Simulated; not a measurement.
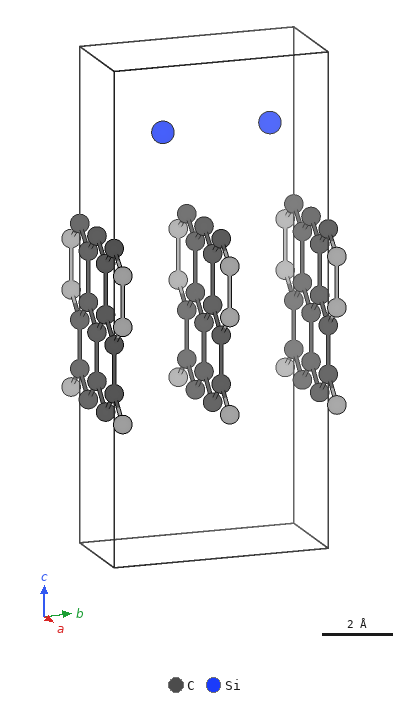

The structure as given in the input (ball-and-stick view of the 1 × 2 repeat of the cell, with the vacuum cut short, seen slightly off an axis; neighbours outside the cell are drawn fainter). An atom can appear more than once, as a periodic image.

# Single-point calculation, with input and output: SiC12 (part 1 of 3)

System: SiC12 (slab, 13 atoms in the cell).
Method: DFT PBE+D3(BJ), scalar-relativistic, plane waves, PAW, PAW set soft_1, spin-polarised.

The structure derives from an entry of the Crystallography Open Database. Figures and captions count atoms from 1; the log counts them from 0 in places.

### Input
```yaml
crystal:
  lattice:
    - [4.9311586499, 0.0, 0.0]
    - [-1.2327896625, 3.3947778379, 0.0]
    - [0.0, 0.0, 22.3359273566]
  atoms:
    - { symbol: C, position: [0.25, 0.0, 0.179083677] }
    - { symbol: C, position: [0.75, 0.0, 0.179083677] }
    - { symbol: C, position: [0.0, 0.0, 0.2109204464] }
    - { symbol: C, position: [0.5, 0.0, 0.2109204464] }
    - { symbol: C, position: [0.0, 0.0, 0.2746309355] }
    - { symbol: C, position: [0.5, 0.0, 0.2746309355] }
    - { symbol: C, position: [0.25, 0.0, 0.3057016522] }
    - { symbol: C, position: [0.75, 0.0, 0.3057016522] }
    - { symbol: C, position: [0.25, 0.0, 0.3723849422] }
    - { symbol: C, position: [0.75, 0.0, 0.3723849422] }
    - { symbol: C, position: [0.0, 0.0, 0.4000696821] }
    - { symbol: C, position: [0.5, 0.0, 0.4000696821] }
    - { symbol: Si, position: [0.0833333333, 0.75, 0.5119969802], spin: 2.0 }
basis:
  ecutwfc: 420
kpoints:
  mp_grid: { grid: [6, 8, 1] }
hamiltonian:
  xc: pbe
  pseudopotentials: { kind: paw, paw: { folder: soft_1 } }
  dispersion: d3bj
scf:
  occupations: { method: gaussian, width: 0.05 }
output:
  forces: true
  eigenvalues: true
  populations: true
  write_density: true
  write_potential: true
  elf: true
  volumetric_format: npy
magnetization:
  spin_polarized: true
efield:
  axis: 3
  dipole_correction: true
  ramp_width: 0.04
```

Launch command:
```bash
dft run input.yaml --threads 2 --pin off --max-ram 6144MiB --backend cpu --events-out ev --progress --plain --runs-dir out
```

### What the program printed
```
Engine: dft, x86_64-unknown-linux-gnu
Pseudopotentials: kind: paw
Pseudopotential: C, paw, valence charge 4, recommended cutoff 420 eV (normal), [file]
Pseudopotential: Si, paw, valence charge 4, recommended cutoff 420 eV (normal), [file]
Functional definition: PBE
  parameter kappa = 0.804
  parameter beta = 0.06672455060314922
  exchange = pbe_x(kappa = kappa, mu = beta*pi^2/3)
  correlation = pbe_c(beta = beta)
Crystal: 13 atoms, lattice volume = 373.908 Å³
Basis set: ecut = 420 eV, 7259 PW (Γ), exchange–correlation on 72×50×300 points (8 copies of the dense FFT grid, shifted against one another)
Bands: 40, of which v1, the nominal top of the filled ones, is band 26 counted from 1 (25 counted from 0)
Symmetry: 1 space group operations
k-points: 26 of 48 (time reversal used)
Non-local potential: C, projectors of the file, l = 0: 2, l = 1: 2, l = 2: 1
Non-local potential: Si, projectors of the file, l = 0: 2, l = 1: 2, l = 2: 1
PAW form: soft (Blöchl's): semilocal exchange-correlation on the pseudo side does not see the compensation charge
PAW one-centre angular grid: C, 110 points (default); XC on 64 Gauss nodes
PAW one-centre angular grid: Si, 110 points (default); XC on 64 Gauss nodes
Initial density: superposition of atomic densities (neutral atoms: chi_scale 0, normalization atom)
Starting moments: Σ|m| = 2 μB on 1 of 13 sites
Initial wavefunctions: pseudopotential atomic-orbital guess
Functional: x = pbe(κ = 0.804, μ = 0.2195149727645171), c = pbe(β = 0.06672455060314922)
```

Timing: the PBE+D3(BJ) single point behind this (13 atoms in its input) took 1.7 min of wall time on 2 threads of Intel Xeon Platinum 8488C (Sapphire Rapids), with a peak memory of 0.94 GiB. The host was shared, and the program was a development build.
